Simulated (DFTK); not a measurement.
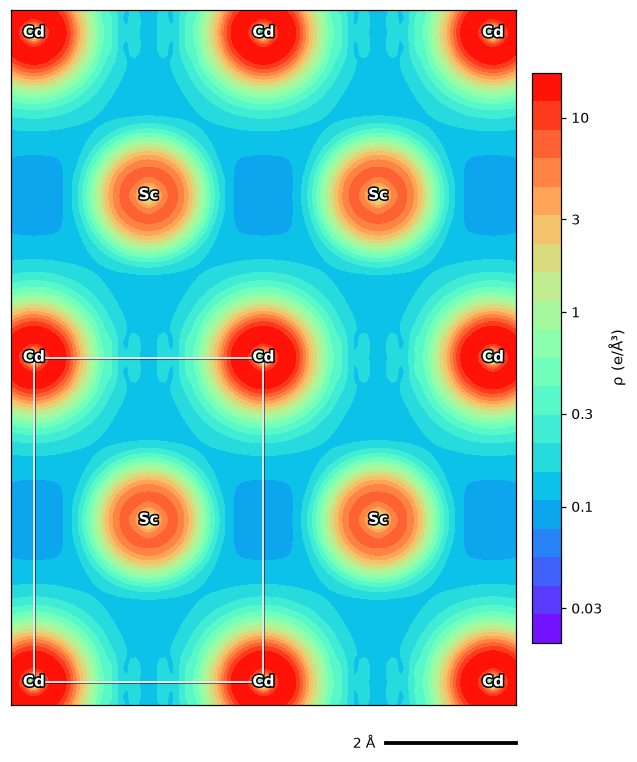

ScCd. Valence charge density (pseudo) on the (101) plane of the conventional cell.

Space group Pm-3m; a structure from a database of computed crystals, not necessarily the ambient phase.

Level of theory: DFTK 0.8.2, Kohn-Sham DFT of a periodic cell, PBE, dojo.nc.sr.PBE.v0_4_1.standard.upf.

In a pseudopotential calculation such maps are meaningful between the atoms, not at the nuclei.

Q: Read the bonding off the picture.

A:
- Atoms in the plane: Cd and Sc.
- Sc–Cd (3.05 Å): ρ at the midpoint is about 0.16 e/Å³.
- Between the atoms the lowest density in this plane is 0.09 e/Å³.

Run time: a run of the PBE single point behind this (2 atoms in its input) needed 3.4 min on one thread of Intel Xeon Platinum 8488C (Sapphire Rapids). The command was `julia --threads=1 run.jl`. The host was shared, so the time is rough.
